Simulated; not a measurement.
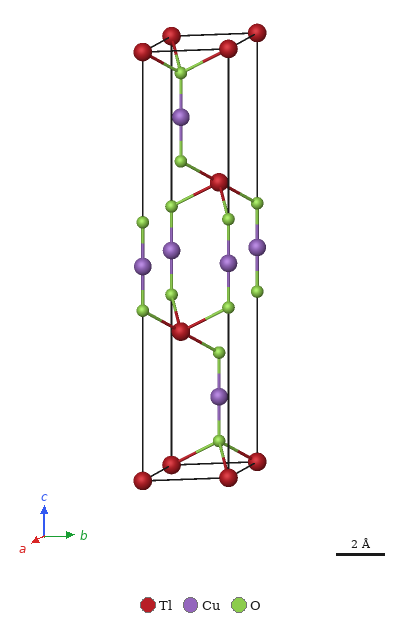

Figure 1. The input geometry (ball-and-stick view of the cell 3 times as large as that of the calculation, set on its symmetry axes, seen slightly off an axis). An atom can appear more than once, as a periodic image. Near neighbours in the periodic cell (some may lie outside the picture): Tl has 6 O at 2.42 Å; Cu has 2 O at 1.90 Å; O has 1 Cu at 1.90 Å and 3 Tl at 2.42 Å.

Single-point calculation of TlCuO$_{2}$ (part 1 of 2)

The run: single-point calculation of TlCuO$_{2}$ (R-3m, 4 atoms in the cell). Method and program: DFT PBEsol, scalar-relativistic, plane waves, PAW, spin-polarised.

The structure derives from a Materials Project entry. It belongs to a series of runs on one base structure; here: volume fm: 1.12 V/V0. Figures and captions count atoms from 1; the log counts them from 0 in places.

### The program's output
```
basis.fft_grid_basis auto: the FFT boxes are laid along the combinations [[1, -1, 0], [0, 1, 0], [0, -1, 1]] of the cell's own vectors, 3.673, 6.492 and 3.673 Å long. The dense box has 25×45×25 points. Along the cell's own vectors, as sized, it would have 45×45×45, 3.24 times as many. Of the 12 symmetry operations that the crystal satisfies within crystal.symmetry.tolerance (time reversal apart; of a slab, those that keep its plane) the dense box along the cell's own vectors carries 12, and the one as laid loses 8 of those. basis.fft_grid_basis: typed keeps the cell's own vectors: state it where this run's energies or levels are differenced outside the engine with another run's, or held beside a run that keeps those vectors. Those combinations have planes normal to reciprocal vector 3, as the cell's own vectors have. Each planar average written beside output.write_density, output.write_potential has a row for each plane of the box: 25. The volumetric files lie along those combinations, not along the cell's own vectors: a cube or XSF file states them, and fields.json those of NumPy files.
Engine: dft, x86_64-unknown-linux-gnu
Pseudopotentials: kind: paw
Pseudopotential: Tl, paw, valence charge 13, recommended cutoff 420 eV (normal), Tl.paw
Pseudopotential: Cu, paw, valence charge 19, recommended cutoff 420 eV (normal), Cu.paw
Pseudopotential: O, paw, valence charge 6, recommended cutoff 420 eV (normal), O.paw
Functional definition: PBEsol
  exchange = pbesol_x
  correlation = pbesol_c
Crystal: 4 atoms, lattice volume = 71.687 Å³
Basis set: ecut = 420 eV, 1413 PW (Γ), FFT grids on a1−a2, a2, −a2+a3, exchange–correlation on 50×90×50 points (8 copies of the dense FFT grid, shifted against one another)
Bands: 28, of which v1, the nominal top of the filled ones, is band 22 counted from 1 (21 counted from 0)
Symmetry: 12 space group operations
Space group: R-3m (ITA 166), of the structure as read, at distance tolerance 4.2e-5 Å
Magnetic group: BNS 166.97 (UNI 1327), of the structure as read, at distance tolerance 4.2e-5 Å
k-points: 189 of 1728
Non-local potential: Tl, projectors of the file, l = 0: 2, l = 1: 2, l = 2: 2, l = 3: 1
Non-local potential: Cu, projectors of the file, l = 0: 3, l = 1: 2, l = 2: 3, l = 3: 1
Non-local potential: O, projectors of the file, l = 0: 2, l = 1: 2, l = 2: 1
PAW form: soft (Blöchl's): semilocal exchange-correlation on the pseudo side does not see the compensation charge
PAW frozen core: Tl, regenerated for the run's functional, and the local potential with it (the file was generated under x = pbe(κ = 0.804, μ = 0.2195149727645171), c = pbe(β = 0.06672455060314922))
PAW frozen core: Cu, regenerated for the run's functional, and the local potential with it (the file was generated under x = pbe(κ = 0.804, μ = 0.2195149727645171), c = pbe(β = 0.06672455060314922))
PAW frozen core: O, regenerated for the run's functional, and the local potential with it (the file was generated under x = pbe(κ = 0.804, μ = 0.2195149727645171), c = pbe(β = 0.06672455060314922))
PAW one-centre angular grid: Tl, 590 points (default); XC on 64 Gauss nodes
PAW one-centre angular grid: Cu, 590 points (default); XC on 64 Gauss nodes
PAW one-centre angular grid: O, 110 points (default); XC on 64 Gauss nodes
Initial density: superposition of atomic densities (chi_scale 0.1, normalization cell, long waves kept (reshape's long-wave potential 0.13 eV rms))
Starting moments: Σ|m| = 2.5 μB on 1 of 4 sites
Initial wavefunctions: pseudopotential atomic-orbital guess
Functional: x = pbesol(κ = 0.804, μ = 0.12345679012345678), c = pbesol(β = 0.046)
SCF iter   1: F=—  HF=-19002.213605 eV  |F-HF|=—  |Δ(HF+E_count)|=         —  Δρ=1.35e-1 (↑1.35e-1 ↓1.11e-1)  dr2=2.58e0  dr2_m=9.17e0  M=0.280 μB ∫|m|=0.594 μB  β_m=0.30  ethr=3.10e-3  ⟨swp⟩=5.7  Hψ=42105  notcnv=0
preconditioner: auto → Kerker (q_TF=auto, 2.515 Å⁻¹)  [metal: Δε(μ)=0.001 eV  Ē_g=12.190 eV  σ=0.100 eV  W_gap=0.00  n_scr=22 (ndim 8)  ℏωp=26.3 eV  f_vac=0.068  D(μ)=3.14/eV (n_scr^D=28)]
spin=Collinear: Kerker preconditioning applied to the charge; magnetization (m = ρ↑ − ρ↓) channel mixes plain (no charge-response kernel on spin).
SCF iter   2: F=—  HF=-19002.356651 eV  |F-HF|=—  |Δ(HF+E_count)|=   1.43e-1  Δρ=9.31e-2 (↑9.31e-2 ↓9.09e-2)  dr2=6.66e-1  dr2_m=5.32e0  M=0.201 μB ∫|m|=0.450 μB  β_m=0.30  ethr=3.10e-3  ⟨swp⟩=2.3  Hψ=18142  notcnv=0  defer=514
SCF iter   3: F=—  HF=-19002.557782 eV  |F-HF|=—  |Δ(HF+E_count)|=   2.01e-1  Δρ=7.21e-2 (↑7.21e-2 ↓5.28e-2)  dr2=3.79e-1  dr2_m=2.51e0  M=0.255 μB ∫|m|=0.446 μB  β_m=0.30  ethr=1.51e-3  ⟨swp⟩=2.1  Hψ=15708  notcnv=0  defer=517
SCF iter   4: F=—  HF=-19002.678498 eV  |F-HF|=—  |Δ(HF+E_count)|=   1.21e-1  Δρ=5.05e-2 (↑5.05e-2 ↓4.97e-2)  dr2=8.05e-2  dr2_m=1.63e0  M=0.177 μB ∫|m|=0.338 μB  β_m=0.30  ethr=8.62e-4  ⟨swp⟩=2.0  Hψ=14748  notcnv=0  defer=513
SCF iter   5: F=—  HF=-19002.739787 eV  |F-HF|=—  |Δ(HF+E_count)|=   6.13e-2  Δρ=3.82e-2 (↑3.82e-2 ↓3.62e-2)  dr2=6.44e-3  dr2_m=9.08e-1  M=0.162 μB ∫|m|=0.304 μB  β_m=0.30  ethr=1.83e-4  ⟨swp⟩=2.0  Hψ=17792  notcnv=0  defer=513
SCF iter   6: F=—  HF=-19002.790759 eV  |F-HF|=—  |Δ(HF+E_count)|=   5.10e-2  Δρ=2.98e-2 (↑2.75e-2 ↓2.98e-2)  dr2=7.40e-3  dr2_m=5.39e-1  M=0.141 μB ∫|m|=0.260 μB  β_m=0.30  ethr=1.46e-5  ⟨swp⟩=1.5  Hψ=15429  notcnv=0  defer=514
SCF iter   7: F=—  HF=-19002.821887 eV  |F-HF|=—  |Δ(HF+E_count)|=   3.11e-2  Δρ=2.17e-2 (↑2.11e-2 ↓2.17e-2)  dr2=7.40e-4  dr2_m=3.00e-1  M=0.138 μB ∫|m|=0.232 μB  β_m=0.30  ethr=1.46e-5  ⟨swp⟩=2.5  Hψ=16784  notcnv=0  defer=514
SCF iter   8: F=—  HF=-19002.837965 eV  |F-HF|=—  |Δ(HF+E_count)|=   1.61e-2  Δρ=1.74e-2 (↑1.56e-2 ↓1.74e-2)  dr2=2.82e-3  dr2_m=1.79e-1  M=0.127 μB ∫|m|=0.206 μB  β_m=0.30  ethr=1.68e-6  ⟨swp⟩=2.0  Hψ=17885  notcnv=0  defer=516
Mixer restart at iter 8: flushing history
spin-set hold released at iteration 8 (site moments contracting): the magnetisation degrees of freedom join the quasi-Newton model from the next iteration; the mixer history was flushed
SCF iter   9: F=—  HF=-19002.847248 eV  |F-HF|=—  |Δ(HF+E_count)|=   9.28e-3  Δρ=1.24e-2 (↑1.24e-2 ↓1.24e-2)  dr2=5.44e-4  dr2_m=1.02e-1  M=0.123 μB ∫|m|=0.190 μB  β_m=0.65  ethr=1.68e-6  ⟨swp⟩=1.5  Hψ=14603  notcnv=0  defer=516
SCF iter  10: F=—  HF=-19002.871030 eV  |F-HF|=—  |Δ(HF+E_count)|=   2.38e-2  Δρ=8.29e-3 (↑2.83e-3 ↓8.29e-3)  dr2=6.32e-2  dr2_m=5.38e-3  M=0.066 μB ∫|m|=0.094 μB  β_m=0.44  ethr=1.24e-6  ⟨swp⟩=2.5  Hψ=20524  notcnv=0  defer=516
SCF iter  11: F=—  HF=-19002.861599 eV  |F-HF|=—  |Δ(HF+E_count)|=   9.43e-3  Δρ=1.50e-3 (↑1.50e-3 ↓1.11e-3)  dr2=4.88e-4  dr2_m=1.08e-3  M=0.071 μB ∫|m|=0.094 μB  β_m=0.72  ethr=1.24e-6  ⟨swp⟩=2.5  Hψ=21267  notcnv=0  defer=516
SCF iter  12: F=—  HF=-19002.861963 eV  |F-HF|=—  |Δ(HF+E_count)|=   3.63e-4  Δρ=7.30e-4 (↑7.30e-4 ↓6.32e-4)  dr2=1.82e-4  dr2_m=2.96e-4  M=0.053 μB ∫|m|=0.067 μB  β_m=0.86  ethr=1.11e-6  ⟨swp⟩=2.0  Hψ=14080  notcnv=0  defer=524
SCF iter  13: F=—  HF=-19002.862121 eV  |F-HF|=—  |Δ(HF+E_count)|=   1.58e-4  Δρ=3.24e-4 (↑3.24e-4 ↓2.81e-4)  dr2=2.89e-5  dr2_m=5.81e-5  M=0.028 μB ∫|m|=0.034 μB  β_m=0.93  ethr=4.13e-7  ⟨swp⟩=2.0  Hψ=16062  notcnv=0  defer=524
SCF iter  14: F=—  HF=-19002.862086 eV  |F-HF|=—  |Δ(HF+E_count)|=   3.43e-5  Δρ=3.61e-4 (↑1.03e-4 ↓3.61e-4)  dr2=9.06e-5  dr2_m=1.45e-5  M=0.015 μB ∫|m|=0.017 μB  β_m=0.93  ethr=6.56e-8  ⟨swp⟩=2.0  Hψ=18304  notcnv=0  defer=524
SCF iter  15: F=—  HF=-19002.862085 eV  |F-HF|=—  |Δ(HF+E_count)|=   9.28e-7  Δρ=1.34e-4 (↑9.46e-5 ↓1.34e-4)  dr2=1.49e-5  dr2_m=4.56e-6  M=0.008 μB ∫|m|=0.010 μB  β_m=0.82  ethr=6.56e-8  ⟨swp⟩=2.0  Hψ=15939  notcnv=0  defer=524
SCF iter  16: F=—  HF=-19002.862086 eV  |F-HF|=—  |Δ(HF+E_count)|=   9.33e-7  Δρ=7.74e-5 (↑7.74e-5 ↓1.98e-5)  dr2=3.75e-6  dr2_m=1.27e-6  M=0.005 μB ∫|m|=0.005 μB  β_m=0.91  ethr=3.39e-8  ⟨swp⟩=2.1  Hψ=14928  notcnv=0  defer=524
SCF iter  17: F=—  HF=-19002.862087 eV  |F-HF|=—  |Δ(HF+E_count)|=   1.02e-6  Δρ=5.00e-5 (↑5.00e-5 ↓1.37e-5)  dr2=2.77e-6  dr2_m=3.27e-7  M=0.002 μB ∫|m|=0.003 μB  β_m=0.95  ethr=8.52e-9  ⟨swp⟩=1.3  Hψ=10145  notcnv=0  defer=524
SCF iter  18: F=—  HF=-19002.862087 eV  |F-HF|=—  |Δ(HF+E_count)|=   4.32e-8  Δρ=1.16e-5 (↑1.16e-5 ↓9.77e-6)  dr2=2.53e-7  dr2_m=2.93e-9  M=-0.000 μB ∫|m|=0.000 μB  β_m=0.98  ethr=6.30e-9  ⟨swp⟩=1.5  Hψ=11611  notcnv=0  defer=524
iter 19 did not close the SCF: its close was put off for a magnetic moment that had not settled (scf_convergence_deferred on its scf_iter line)
SCF iter  19: F=-19002.862087 eV  HF=-19002.862087 eV  |F-HF|=1.02e-8  |Δ(HF+E_count)|=   5.73e-9  Δρ=4.32e-6 (↑4.32e-6 ↓3.34e-6)  dr2=2.83e-8  dr2_m=7.94e-9  M=0.000 μB ∫|m|=0.000 μB  β_m=0.99  ethr=2.27e-10  ⟨swp⟩=12.7  Hψ=63882  notcnv=0
iter 20 did not close the SCF: its close was put off for a magnetic moment that had not settled (scf_convergence_deferred on its scf_iter line)
SCF iter  20: F=-19002.862087 eV  HF=-19002.862087 eV  |F-HF|=1.44e-9  |Δ(HF+E_count)|=   8.10e-9  Δρ=1.42e-6 (↑1.42e-6 ↓1.05e-6)  dr2=5.01e-9  dr2_m=4.35e-10  M=0.000 μB ∫|m|=0.000 μB  β_m=0.99  ethr=6.43e-11  ⟨swp⟩=5.0  Hψ=56587  notcnv=0
SCF iter  21: F=-19002.862087 eV  HF=-19002.862087 eV  |F-HF|=9.09e-11  |Δ(HF+E_count)|=   1.38e-9  Δρ=3.30e-7 (↑3.30e-7 ↓3.00e-7)  dr2=3.86e-10  dr2_m=2.26e-11  M=0.000 μB ∫|m|=0.000 μB  ethr=1.14e-11  ⟨swp⟩=4.7  Hψ=51211  notcnv=0
WARN: the starting moments were not kept: the SCF closed with an absolute magnetisation of 2.2e-5 μB, where they sum to 2.5 μB in size (1 site). That is at most 0.1 of that sum. Measured as dr2_m measures the in/out step, that magnetisation stands 5.4e-10 eV from none, at or under the dr2_threshold of 1.0e-7 eV: it is no larger than a step whose dr2_m would equal this threshold. The system may hold no moment; this SCF shows only that its start led to no more than that. To try another start: raise the starting moments (crystal.atoms[].spin, magnetization.per_species, magnetization.initial_magnetization, or on a non-collinear deck that types none of these the spinor_matrix: blocks that start its atoms; where the total moment is fixed, keep their sum and leave initial_magnetization as it is; typed ones take the place of any that the run laid by itself, positive ones on a crystal's lanthanoids without a Hubbard term where scf.initial_density.shell_occupations: [] is typed) or, if the notice of its spin-set hold's release reads "site moments contracting" or "site moments show no strong build", lengthen the hold (scf.mixing.spin_hold: { on: { confirm: 4 } }). Each may lead to a state that holds a moment. A second SCF, from the converged charge density, with the starting moments and any scf.initial_density.shell_occupations laid on it anew, would have followed, and was not run: the deck does not ask for one (magnetization.retry_lost_moments is false, the default). To let it run, set magnetization.retry_lost_moments: true and run the deck again, where that key's refused combinations let it; where memory then withholds it, that run's warning says so.
SCF 1 converged in 21 iterations: F = -19002.862087 eV  dr2 = 3.86e-10
  greatest PAW one-centre occupation: 1.000 electrons in one spin orbital (limit 2), on the Cu atom at site 1 (counted from 0), in its partial waves of l = 0
```

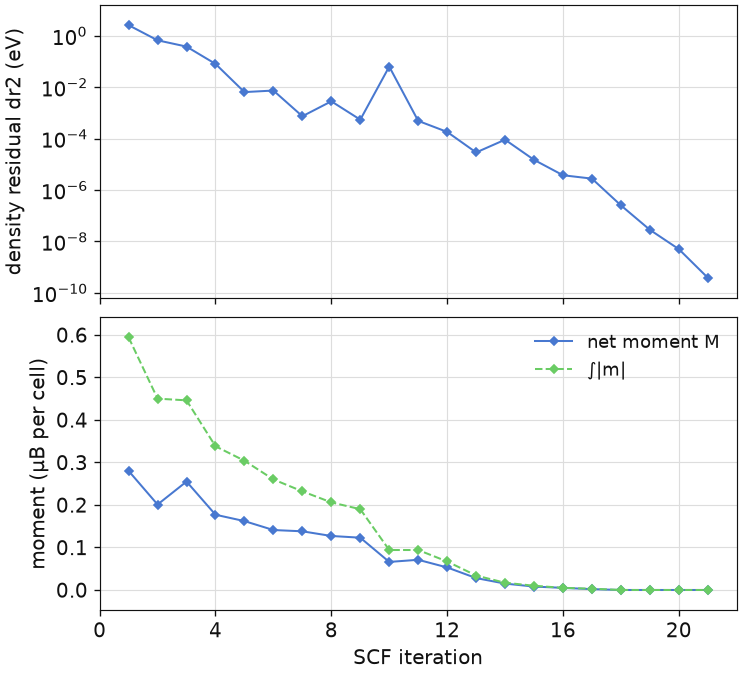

Figure 2. Convergence of the self-consistent field: density residual dr2 and magnetic moment against the SCF iteration. The residual falls unevenly and jumps up by a factor of two or more 3 times on the way down. The net moment goes from 0.3 to 0.0 μB per cell, and ∫|m| falls to zero.

Time and hardware: a run of the PBEsol single point behind this (4 atoms in its input) took 80 s of wall time on one thread of Intel Xeon at 2.8 GHz (Skylake/Cascade Lake), with a peak memory of 0.77 GiB. The command was `dft run input.yaml --threads 1 --pin off --max-ram 2560MiB --backend cpu --events-out ev --progress --plain --runs-dir out`. The host was shared, so the time is rough. The program was a development build.
